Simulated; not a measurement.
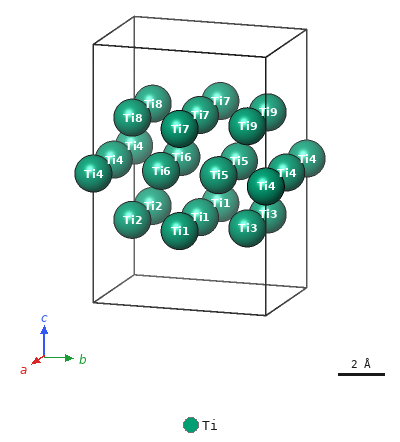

**Figure 1.** The starting structure (spheres-only view of the 2 × 1 repeat of the cell, with the vacuum cut short, seen slightly off an axis; atoms are numbered from 1 in the order of the input). An atom can appear more than once, as a periodic image.

## Run report: Ti, geometry relaxation (part 1 of 2)

Ti (slab, 9 atoms in the cell), computed with DFT PBE, scalar-relativistic, plane waves, PAW, PAW set soft_1, no spin polarisation.

The structure derives from a Materials Project entry. The input holds or restrains some coordinates. Forces given for the steps count only the free coordinates. Figures and captions count atoms from 1; the log counts them from 0 in places.

## The input
```yaml
crystal:
  lattice:
    - [2.8319727881, 0.0, 0.0]
    - [0.0, 7.9316622551, 0.0]
    - [0.0, 0.0, 18.5793473381]
  atoms:
    - { symbol: Ti, position: [0.0, 0.5, 0.3767624273] }
    - { symbol: Ti, position: [0.5, 0.1666666667, 0.3767624273] }
    - { symbol: Ti, position: [0.5, 0.8333333333, 0.3767624273] }
    - { symbol: Ti, position: [0.0, 0.0, 0.5] }
    - { symbol: Ti, position: [0.5, 0.6666666667, 0.5] }
    - { symbol: Ti, position: [0.5, 0.3333333333, 0.5] }
    - { symbol: Ti, position: [0.0, 0.5, 0.6232375727] }
    - { symbol: Ti, position: [0.5, 0.1666666667, 0.6232375727] }
    - { symbol: Ti, position: [0.5, 0.8333333333, 0.6232375727] }
basis:
  ecutwfc: 420
kpoints:
  mp_grid: { grid: [10, 4, 1] }
hamiltonian:
  xc: pbe
  pseudopotentials: { kind: paw, paw: { folder: soft_1 } }
scf:
  occupations: { method: gaussian, width: 0.1 }
output:
  forces: true
  eigenvalues: true
relax:
  adjacent_minimum: "off"
  f_tol: 0.03
  max_steps: 50
  constraints: [{ sites: [0, 1, 2] }]
efield:
  axis: 3
  dipole_correction: true
  ramp_width: 0.04
```

Run as:
```bash
dft run input.yaml --threads 4 --pin off --max-ram 12288MiB --backend cpu --events-out ev --progress --plain --runs-dir out
```

## What the program printed
```
Engine: dft, aarch64-unknown-linux-gnu
Pseudopotentials: kind: paw
Pseudopotential: Ti, paw, valence charge 12, recommended cutoff 420 eV (normal), [file]
Functional definition: PBE
  parameter kappa = 0.804
  parameter beta = 0.06672455060314922
  exchange = pbe_x(kappa = kappa, mu = beta*pi^2/3)
  correlation = pbe_c(beta = beta)
Crystal: 9 atoms, lattice volume = 417.334 Å³
Basis set: ecut = 420 eV, 8141 PW (Γ), exchange–correlation on 40×108×250 points (8 copies of the dense FFT grid, shifted against one another)
Bands: 65, of which v1, the nominal top of the filled ones, is band 54 counted from 1 (53 counted from 0)
Symmetry: 4 space group operations
k-points: 18 of 40
Non-local potential: Ti, projectors of the file, l = 0: 3, l = 1: 2, l = 2: 3, l = 3: 1
PAW form: soft (Blöchl's): semilocal exchange-correlation on the pseudo side does not see the compensation charge
PAW one-centre angular grid: Ti, 590 points (default); XC on 64 Gauss nodes
Initial density: superposition of atomic densities (neutral atoms: chi_scale 0, normalization atom)
Initial wavefunctions: pseudopotential atomic-orbital guess
Functional: x = pbe(κ = 0.804, μ = 0.2195149727645171), c = pbe(β = 0.06672455060314922)
SCF iter   1: F=—  HF=-22499.939132 eV  |F-HF|=—  |Δ(HF+E_count)|=         —  Δρ=5.58e-2  dr2=1.08e2  ethr=3.10e-3  p=-0.000 e·Å  D=-9.87e-15 V/Å  ΔV_dip=0.00 eV  dr2_dipole=1.44e-8  V_vac-E_F(+/−)=7.79/7.79 eV  ⟨swp⟩=9.9  Hψ=5408  notcnv=0
efield: sawtooth ramp at fractional position 0.9800 (placed from the atoms, in the widest stretch of the axis that holds none; the zero of the levels goes with the place), width 0.0400; the density the first Hamiltonian is built on has a dipole p = -0.000 e·Å; the dipole correction subtracts the counter field D = -9.87e-15 V/Å, which shifts the + side's vacuum level by +0.00 eV against the − side's; the planar-averaged density in the ramp window peaks in size at 6.1e-7 e/Å³
preconditioner: auto → LDOS  [metal: Δε(μ)=0.002 eV  Ē_g=2.615 eV  σ=0.100 eV  W_gap=0.01  n_scr=52 (ndim 8)  ℏωp=10.9 eV  f_vac=0.510  D(μ)=18.74/eV (n_scr^D=176)  β→1.0]
SCF iter   2: F=—  HF=-22492.809269 eV  |F-HF|=—  |Δ(HF+E_count)|=    7.13e0  Δρ=3.71e-2  dr2=3.17e1  ethr=3.10e-3  p=0.000 e·Å  D=2.17e-5 V/Å  ΔV_dip=-0.00 eV  dr2_dipole=6.02e-7  V_vac-E_F(+/−)=3.11/3.11 eV  ⟨swp⟩=5.7  Hψ=3551  notcnv=0  defer=25
SCF iter   3: F=—  HF=-22491.269619 eV  |F-HF|=—  |Δ(HF+E_count)|=    1.54e0  Δρ=9.40e-3  dr2=2.64e0  ethr=3.10e-3  p=0.000 e·Å  D=2.15e-5 V/Å  ΔV_dip=-0.00 eV  dr2_dipole=1.11e-7  V_vac-E_F(+/−)=5.10/5.10 eV  ⟨swp⟩=4.0  Hψ=2796  notcnv=0  defer=33
SCF iter   4: F=—  HF=-22491.078667 eV  |F-HF|=—  |Δ(HF+E_count)|=   1.91e-1  Δρ=4.05e-3  dr2=1.88e-1  ethr=2.45e-3  p=0.000 e·Å  D=8.08e-6 V/Å  ΔV_dip=-0.00 eV  dr2_dipole=1.36e-8  V_vac-E_F(+/−)=4.56/4.56 eV  ⟨swp⟩=2.9  Hψ=1571  notcnv=0  defer=23
SCF iter   5: F=—  HF=-22491.087177 eV  |F-HF|=—  |Δ(HF+E_count)|=   8.51e-3  Δρ=1.86e-3  dr2=6.11e-2  ethr=1.74e-4  p=0.000 e·Å  D=3.74e-6 V/Å  ΔV_dip=-0.00 eV  dr2_dipole=2.28e-9  V_vac-E_F(+/−)=4.35/4.35 eV  ⟨swp⟩=2.9  Hψ=1730  notcnv=0  defer=22
SCF iter   6: F=—  HF=-22491.085591 eV  |F-HF|=—  |Δ(HF+E_count)|=   1.59e-3  Δρ=6.58e-4  dr2=4.44e-3  ethr=5.66e-5  p=0.000 e·Å  D=1.00e-6 V/Å  ΔV_dip=-0.00 eV  dr2_dipole=4.04e-10  V_vac-E_F(+/−)=4.37/4.37 eV  ⟨swp⟩=2.0  Hψ=1436  notcnv=0  defer=22
SCF iter   7: F=—  HF=-22491.086148 eV  |F-HF|=—  |Δ(HF+E_count)|=   5.57e-4  Δρ=2.88e-4  dr2=5.25e-4  ethr=4.11e-6  p=0.000 e·Å  D=1.75e-7 V/Å  ΔV_dip=-0.00 eV  dr2_dipole=4.80e-12  V_vac-E_F(+/−)=4.37/4.37 eV  ⟨swp⟩=2.3  Hψ=1536  notcnv=0  defer=22
SCF iter   8: F=—  HF=-22491.086364 eV  |F-HF|=—  |Δ(HF+E_count)|=   2.16e-4  Δρ=1.21e-4  dr2=1.22e-4  ethr=4.86e-7  p=-0.000 e·Å  D=-9.79e-8 V/Å  ΔV_dip=0.00 eV  dr2_dipole=4.80e-11  V_vac-E_F(+/−)=4.36/4.36 eV  ⟨swp⟩=2.1  Hψ=1508  notcnv=0  defer=22
SCF iter   9: F=—  HF=-22491.086400 eV  |F-HF|=—  |Δ(HF+E_count)|=   3.65e-5  Δρ=5.88e-5  dr2=2.59e-5  ethr=1.13e-7  p=-0.000 e·Å  D=-1.75e-7 V/Å  ΔV_dip=0.00 eV  dr2_dipole=2.42e-12  V_vac-E_F(+/−)=4.35/4.35 eV  ⟨swp⟩=2.0  Hψ=1474  notcnv=0  defer=22
SCF iter  10: F=-22491.086408 eV  HF=-22491.086407 eV  |F-HF|=1.10e-6  |Δ(HF+E_count)|=   6.66e-6  Δρ=1.59e-5  dr2=1.61e-6  ethr=2.08e-8  p=-0.000 e·Å  D=-1.39e-7 V/Å  ΔV_dip=0.00 eV  dr2_dipole=5.58e-13  V_vac-E_F(+/−)=4.34/4.34 eV  ⟨swp⟩=16.9  Hψ=5456  notcnv=0
SCF 1 converged in 10 iterations: F = -22491.086408 eV  dr2 = 1.61e-6
  greatest PAW one-centre occupation: 0.999 electrons in one spin orbital (limit 2), on the Ti atom at site 3 (counted from 0), in its partial waves of l = 0
relax step   1: F+E_penalty+E_count = -22491.08640809 eV  Δ(F+E_penalty+E_count) = +0.000e0 eV  max|allowed force component| = 4.388e-1 eV/Å  Δτ_max = 0.0000 Å  (10 SCF iters, dr2 threshold 2.25e-5 eV, accepted)
Initial density: handed on by an earlier stage of this run
Initial wavefunctions: those handed on with the density
SCF iter   1: F=—  HF=-22491.370131 eV  |F-HF|=—  |Δ(HF+E_count)|=         —  Δρ=1.43e-2  dr2=8.75e0  ethr=3.10e-3  p=-0.000 e·Å  D=-1.39e-7 V/Å  ΔV_dip=0.00 eV  dr2_dipole=2.94e0  V_vac-E_F(+/−)=4.36/4.36 eV  ⟨swp⟩=5.1  Hψ=2674  notcnv=1  defer=2
efield: sawtooth ramp at fractional position 0.9800 (handed on by an earlier solve), width 0.0400; the density the first Hamiltonian is built on has a dipole p = -0.000 e·Å; the dipole correction subtracts the counter field D = -1.39e-7 V/Å, which shifts the + side's vacuum level by +0.00 eV against the − side's; the planar-averaged density in the ramp window peaks in size at 4.5e-6 e/Å³
preconditioner: auto → LDOS  [metal: Δε(μ)=0.015 eV  Ē_g=2.102 eV  σ=0.100 eV  W_gap=0.08  n_scr=52 (ndim 8)  ℏωp=10.9 eV  f_vac=0.534  D(μ)=18.51/eV (n_scr^D=172)  β→1.0]
SCF iter   2: F=—  HF=-22491.186495 eV  |F-HF|=—  |Δ(HF+E_count)|=   1.84e-1  Δρ=5.78e-3  dr2=4.99e-1  ethr=3.10e-3  p=0.034 e·Å  D=1.46e-2 V/Å  ΔV_dip=-0.27 eV  dr2_dipole=9.77e-2  V_vac-E_F(+/−)=4.11/4.38 eV  ⟨swp⟩=2.1  Hψ=1481  notcnv=0  defer=23
SCF iter   3: F=—  HF=-22491.180711 eV  |F-HF|=—  |Δ(HF+E_count)|=   5.78e-3  Δρ=2.36e-3  dr2=7.60e-2  ethr=4.62e-4  p=0.015 e·Å  D=6.67e-3 V/Å  ΔV_dip=-0.12 eV  dr2_dipole=1.46e-5  V_vac-E_F(+/−)=4.24/4.36 eV  ⟨swp⟩=2.1  Hψ=1633  notcnv=0  defer=24
SCF iter   4: F=—  HF=-22491.176706 eV  |F-HF|=—  |Δ(HF+E_count)|=   4.01e-3  Δρ=7.53e-4  dr2=5.56e-3  ethr=7.04e-5  p=0.012 e·Å  D=5.25e-3 V/Å  ΔV_dip=-0.10 eV  dr2_dipole=5.12e-4  V_vac-E_F(+/−)=4.26/4.35 eV  ⟨swp⟩=2.0  Hψ=1487  notcnv=0  defer=22
SCF iter   5: F=—  HF=-22491.177137 eV  |F-HF|=—  |Δ(HF+E_count)|=   4.30e-4  Δρ=4.45e-4  dr2=2.08e-3  ethr=5.15e-6  p=0.007 e·Å  D=3.04e-3 V/Å  ΔV_dip=-0.06 eV  dr2_dipole=1.20e-5  V_vac-E_F(+/−)=4.29/4.34 eV  ⟨swp⟩=2.5  Hψ=1540  notcnv=0  defer=22
SCF iter   6: F=—  HF=-22491.177139 eV  |F-HF|=—  |Δ(HF+E_count)|=   2.20e-6  Δρ=1.63e-4  dr2=3.09e-4  ethr=1.92e-6  p=0.004 e·Å  D=1.63e-3 V/Å  ΔV_dip=-0.03 eV  dr2_dipole=2.65e-7  V_vac-E_F(+/−)=4.31/4.34 eV  ⟨swp⟩=2.0  Hψ=1438  notcnv=0  defer=22
SCF iter   7: F=—  HF=-22491.177175 eV  |F-HF|=—  |Δ(HF+E_count)|=   3.66e-5  Δρ=9.65e-5  dr2=1.09e-4  ethr=2.86e-7  p=0.001 e·Å  D=5.35e-4 V/Å  ΔV_dip=-0.01 eV  dr2_dipole=2.69e-6  V_vac-E_F(+/−)=4.33/4.34 eV  ⟨swp⟩=2.1  Hψ=1506  notcnv=0  defer=22
SCF iter   8: F=-22491.177183 eV  HF=-22491.177183 eV  |F-HF|=5.03e-8  |Δ(HF+E_count)|=   7.34e-6  Δρ=2.35e-5  dr2=5.18e-6  ethr=1.11e-8  p=-0.000 e·Å  D=-4.76e-5 V/Å  ΔV_dip=0.00 eV  dr2_dipole=1.96e-7  V_vac-E_F(+/−)=4.34/4.34 eV  ⟨swp⟩=13.6  Hψ=5260  notcnv=0
SCF 2 converged in 8 iterations: F = -22491.177183 eV  dr2 = 5.18e-6
relax step   2: F+E_penalty+E_count = -22491.17718288 eV  Δ(F+E_penalty+E_count) = -9.077e-2 eV  max|allowed force component| = 1.449e-1 eV/Å  Δτ_max = 0.1961 Å  (8 SCF iters, dr2 threshold 1.20e-5 eV, accepted)
iter 1 solved again at ethr=2.32e-3 eV; its pass at ethr=3.10e-3 eV (dr2=2.50e0 eV) is discarded
SCF iter   1: F=—  HF=-22491.228964 eV  |F-HF|=—  |Δ(HF+E_count)|=         —  Δρ=6.75e-3  dr2=2.24e0  ethr=2.32e-3  p=-0.000 e·Å  D=-4.76e-5 V/Å  ΔV_dip=0.00 eV  dr2_dipole=8.03e-1  V_vac-E_F(+/−)=4.35/4.35 eV  ⟨swp⟩=1.1  Hψ=3443  notcnv=0  defer=24
efield: sawtooth ramp at fractional position 0.9800 (handed on by an earlier solve), width 0.0400; the density the first Hamiltonian is built on has a dipole p = -0.000 e·Å; the dipole correction subtracts the counter field D = -4.76e-5 V/Å, which shifts the + side's vacuum level by +0.00 eV against the − side's; the planar-averaged density in the ramp window peaks in size at 4.7e-6 e/Å³
preconditioner: auto → LDOS  [metal: Δε(μ)=0.023 eV  Ē_g=2.099 eV  σ=0.100 eV  W_gap=0.13  n_scr=52 (ndim 8)  ℏωp=10.9 eV  f_vac=0.536  D(μ)=17.10/eV (n_scr^D=140)  β→1.0]
SCF iter   2: F=—  HF=-22491.188272 eV  |F-HF|=—  |Δ(HF+E_count)|=   4.07e-2  Δρ=2.51e-3  dr2=9.23e-2  ethr=2.07e-3  p=0.009 e·Å  D=3.88e-3 V/Å  ΔV_dip=-0.07 eV  dr2_dipole=3.77e-3  V_vac-E_F(+/−)=4.27/4.34 eV  ⟨swp⟩=1.1  Hψ=1146  notcnv=0  defer=24
SCF iter   3: F=—  HF=-22491.188055 eV  |F-HF|=—  |Δ(HF+E_count)|=   2.16e-4  Δρ=1.22e-3  dr2=2.07e-2  ethr=8.54e-5  p=0.005 e·Å  D=1.96e-3 V/Å  ΔV_dip=-0.04 eV  dr2_dipole=4.58e-4  V_vac-E_F(+/−)=4.31/4.34 eV  ⟨swp⟩=2.0  Hψ=1448  notcnv=0  defer=24
SCF iter   4: F=—  HF=-22491.187099 eV  |F-HF|=—  |Δ(HF+E_count)|=   9.56e-4  Δρ=3.05e-4  dr2=9.51e-4  ethr=1.92e-5  p=0.003 e·Å  D=1.34e-3 V/Å  ΔV_dip=-0.02 eV  dr2_dipole=8.71e-6  V_vac-E_F(+/−)=4.31/4.34 eV  ⟨swp⟩=2.1  Hψ=1412  notcnv=0  defer=24
SCF iter   5: F=—  HF=-22491.187490 eV  |F-HF|=—  |Δ(HF+E_count)|=   3.91e-4  Δρ=1.54e-4  dr2=2.44e-4  ethr=8.81e-7  p=0.002 e·Å  D=7.71e-4 V/Å  ΔV_dip=-0.01 eV  dr2_dipole=5.96e-7  V_vac-E_F(+/−)=4.32/4.34 eV  ⟨swp⟩=2.2  Hψ=1538  notcnv=0  defer=24
SCF iter   6: F=—  HF=-22491.187507 eV  |F-HF|=—  |Δ(HF+E_count)|=   1.68e-5  Δρ=5.57e-5  dr2=3.09e-5  ethr=2.26e-7  p=0.001 e·Å  D=2.22e-4 V/Å  ΔV_dip=-0.00 eV  dr2_dipole=3.80e-8  V_vac-E_F(+/−)=4.33/4.34 eV  ⟨swp⟩=2.1  Hψ=1414  notcnv=0  defer=24
SCF iter   7: F=—  HF=-22491.187516 eV  |F-HF|=—  |Δ(HF+E_count)|=   9.10e-6  Δρ=2.42e-5  dr2=4.72e-6  ethr=2.86e-8  p=-0.001 e·Å  D=-2.22e-4 V/Å  ΔV_dip=0.00 eV  dr2_dipole=3.78e-8  V_vac-E_F(+/−)=4.34/4.33 eV  ⟨swp⟩=2.2  Hψ=1507  notcnv=0  defer=24
SCF iter   8: F=-22491.187517 eV  HF=-22491.187517 eV  |F-HF|=1.15e-8  |Δ(HF+E_count)|=   1.70e-6  Δρ=7.28e-6  dr2=3.68e-7  ethr=1.21e-9  p=-0.001 e·Å  D=-4.06e-4 V/Å  ΔV_dip=0.01 eV  dr2_dipole=2.24e-8  V_vac-E_F(+/−)=4.34/4.33 eV  ⟨swp⟩=14.4  Hψ=4955  notcnv=0
SCF 3 converged in 8 iterations: F = -22491.187517 eV  dr2 = 3.68e-7
relax step   3: F+E_penalty+E_count = -22491.18751746 eV  Δ(F+E_penalty+E_count) = -1.033e-2 eV  max|allowed force component| = 6.141e-2 eV/Å  Δτ_max = 0.0521 Å  (8 SCF iters, dr2 threshold 1.31e-6 eV, accepted)
SCF iter   1: F=—  HF=-22491.188870 eV  |F-HF|=—  |Δ(HF+E_count)|=         —  Δρ=1.13e-3  dr2=3.79e-2  ethr=6.62e-4  p=-0.001 e·Å  D=-4.06e-4 V/Å  ΔV_dip=0.01 eV  dr2_dipole=7.81e-3  V_vac-E_F(+/−)=4.34/4.34 eV  ⟨swp⟩=1.9  Hψ=1561  notcnv=0  defer=7
efield: sawtooth ramp at fractional position 0.9800 (handed on by an earlier solve), width 0.0400; the density the first Hamiltonian is built on has a dipole p = -0.001 e·Å; the dipole correction subtracts the counter field D = -4.06e-4 V/Å, which shifts the + side's vacuum level by +0.01 eV against the − side's; the planar-averaged density in the ramp window peaks in size at 5.0e-6 e/Å³
preconditioner: auto → LDOS  [metal: Δε(μ)=0.014 eV  Ē_g=2.089 eV  σ=0.100 eV  W_gap=0.08  n_scr=52 (ndim 8)  ℏωp=10.9 eV  f_vac=0.535  D(μ)=16.79/eV (n_scr^D=130)  β→1.0]
SCF iter   2: F=—  HF=-22491.188241 eV  |F-HF|=—  |Δ(HF+E_count)|=   6.29e-4  Δρ=6.46e-4  dr2=7.55e-3  ethr=3.51e-5  p=-0.001 e·Å  D=-3.66e-4 V/Å  ΔV_dip=0.01 eV  dr2_dipole=9.51e-5  V_vac-E_F(+/−)=4.34/4.33 eV  ⟨swp⟩=1.4  Hψ=1363  notcnv=0  defer=8
SCF iter   3: F=—  HF=-22491.187925 eV  |F-HF|=—  |Δ(HF+E_count)|=   3.16e-4  Δρ=2.23e-4  dr2=9.59e-4  ethr=6.99e-6  p=-0.001 e·Å  D=-3.37e-4 V/Å  ΔV_dip=0.01 eV  dr2_dipole=2.51e-5  V_vac-E_F(+/−)=4.34/4.33 eV  ⟨swp⟩=2.0  Hψ=1446  notcnv=0  defer=8
SCF iter   4: F=—  HF=-22491.187881 eV  |F-HF|=—  |Δ(HF+E_count)|=   4.45e-5  Δρ=6.82e-5  dr2=5.18e-5  ethr=8.88e-7  p=-0.001 e·Å  D=-4.10e-4 V/Å  ΔV_dip=0.01 eV  dr2_dipole=2.85e-6  V_vac-E_F(+/−)=4.34/4.33 eV  ⟨swp⟩=2.1  Hψ=1426  notcnv=0  defer=8
SCF iter   5: F=—  HF=-22491.188284 eV  |F-HF|=—  |Δ(HF+E_count)|=   4.03e-4  Δρ=2.98e-5  dr2=8.27e-6  ethr=4.80e-8  p=-0.001 e·Å  D=-4.67e-4 V/Å  ΔV_dip=0.01 eV  dr2_dipole=1.48e-9  V_vac-E_F(+/−)=4.34/4.33 eV  ⟨swp⟩=2.2  Hψ=1525  notcnv=0  defer=8
SCF iter   6: F=—  HF=-22491.188285 eV  |F-HF|=—  |Δ(HF+E_count)|=   1.54e-6  Δρ=1.13e-5  dr2=1.03e-6  ethr=7.66e-9  p=-0.001 e·Å  D=-5.06e-4 V/Å  ΔV_dip=0.01 eV  dr2_dipole=9.63e-9  V_vac-E_F(+/−)=4.34/4.33 eV  ⟨swp⟩=2.0  Hψ=1406  notcnv=0  defer=8
SCF iter   7: F=-22491.188286 eV  HF=-22491.188286 eV  |F-HF|=3.18e-9  |Δ(HF+E_count)|=   4.18e-7  Δρ=3.46e-6  dr2=6.40e-8  ethr=9.26e-11  p=-0.001 e·Å  D=-5.44e-4 V/Å  ΔV_dip=0.01 eV  dr2_dipole=1.30e-9  V_vac-E_F(+/−)=4.34/4.33 eV  ⟨swp⟩=11.5  Hψ=5485  notcnv=0
the search or the solves at the SCF's close seem to have found levels that the self-consistency loop had missed (the run counts 1). By its estimate they hold under 1e-12 electrons; where the run keeps them, the occupations were computed again with them
SCF 4 converged in 7 iterations: F = -22491.188286 eV  dr2 = 6.40e-8
relax step   4: F+E_penalty+E_count = -22491.18828561 eV  Δ(F+E_penalty+E_count) = -7.681e-4 eV  max|allowed force component| = 1.360e-2 eV/Å  Δτ_max = 0.0115 Å  (7 SCF iters, accepted)
```

Run time: a run of the PBE relaxation behind this (9 atoms in its input) took 1.8 min on 4 threads of Arm Neoverse N1, with a peak memory of 1 GiB. The host was shared with other jobs. The program was a development build.
